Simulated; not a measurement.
## Single-point calculation, with input and output: SiH3SO (charge −1)

SiH3SO, charge −1, computed with RKS wB97M-V/def2-TZVPPD.

The geometry comes from this level: PBE0-D4/def2-TZVPD.

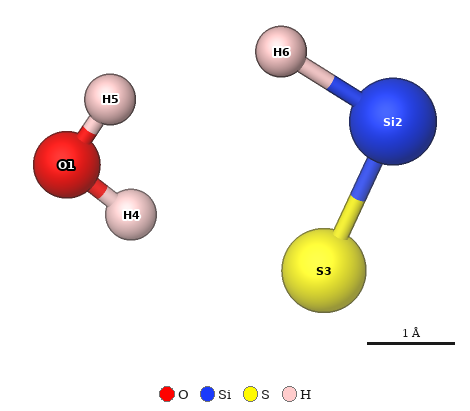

*The input geometry (ball-and-stick view, seen at a tilt; atoms are numbered from 1 in the order of the input).*

Bond lengths as drawn: H–O 0.96 to 0.98 Å, H–Si 1.58 Å and S–Si 2.05 Å.

### The input
```yaml
crystal:
  periodic: [false, false, false]
  atoms:
    - {symbol: O, position_ang: [-0.749521, -1.970865, -0.101239]}
    - {symbol: Si, position_ang: [0.448222, 1.562250, 0.624054]}
    - {symbol: S, position_ang: [-0.650610, 1.156764, -1.053374]}
    - {symbol: H, position_ang: [-0.866651, -1.132927, -0.594522]}
    - {symbol: H, position_ang: [-0.230463, -1.648330, 0.644331]}
    - {symbol: H, position_ang: [0.550322, 0.141964, 1.299959]}
basis:
  gaussian: {orbitals: "def2-TZVPPD.json"}
total_charge: -1
hamiltonian: {xc: {name: wB97M-V}}
```

Run on 2 threads of Arm Neoverse V2, 23 GiB of memory available, shared host.

Launch command:
```bash
dft run in.yaml --threads 2 --pin off --events-out ev --progress --plain --max-ram 4352MiB
```

### What the program printed
```
Functional definition: wB97M-V
  name "wB97M-V"
  cite "Mardirossian & Head-Gordon, J. Chem. Phys. 144, 214110 (2016) doi:10.1063/1.4952647"
  cite "Becke, J. Chem. Phys. 107, 8554 (1997) doi:10.1063/1.475007"
  cite "Vydrov & Van Voorhis, J. Chem. Phys. 133, 244103 (2010) doi:10.1063/1.3521275"
  # Of w^i u^j: cxij and so on, Table III.
  parameter omega = 0.3/bohr
  parameter cx = 0.15
  parameter cx01 = 1.007
  parameter cx10 = 0.259
  parameter css00 = 0.443
  parameter css04 = -1.437
  parameter css10 = -4.535
  parameter css20 = -3.390
  parameter css43 = 4.278
  parameter cos00 = 1.000
  parameter cos10 = 1.358
  parameter cos20 = 2.924
  parameter cos21 = -8.812
  parameter cos60 = -1.390
  parameter cos61 = 9.142
  parameter b = 6.0
  parameter c = 0.01
  gx(w, u) = 1 - cx + cx01*u + cx10*w
  gss(w, u) = css00 + css04*u^4 + css10*w + css20*w^2 + css43*w^4*u^3
  gos(w, u) = cos00 + cos10*w + (cos20 + cos21*u)*w^2 + (cos60 + cos61*u)*w^6
  exchange = spin_sum(e_x_unif_sr(omega)*gx(b97_w, b97_u_x)) + cx*exact_x_sr(omega) + exact_x_lr(omega)
  correlation = spin_sum(e_c_pw_mod_same_spin*gss(b97_w, b97_u_same))
      + integral(e_c_pw_mod_opposite_spin*gos(b97_w_opposite, b97_u_opposite)) + vv10(b, c)
989 factors; their error is unknown
258 factors; integrals over basis functions are off by at most 1.1e-4 eV
mean field evaluation 1: about -20809.1967 eV, gradient 2.1e1 eV
mean field evaluation 2: about -20809.5756 eV, gradient 2.0e1 eV
mean field evaluation 4: about -20810.2450 eV, gradient 8.6e-1 eV
mean field evaluation 8: about -20810.2501 eV, gradient 3.9e-2 eV
mean field evaluation 16: about -20810.2710 eV, gradient 5.7e-5 eV
mean field -20810.27101283 eV, -764.7633540133 hartree, gradient 5.7e-5 eV, S^2 0.000000; 0 other end points of the search recorded, 0 dependent functions left out
reference -20810.27107220 eV, -764.7633561948 hartree; 21, 21 occupied and 169, 169 virtual orbitals, 989 factors
Total energy: -20810.27107220 eV, -764.7633561948 hartree
```

### Results in brief

- outcome: converged
- total energy: −20810.2711 eV
- SCF solution under orbital rotations: stable
- wall time: 7 s (CPU time 13 s)
- peak memory: 0.52 GiB
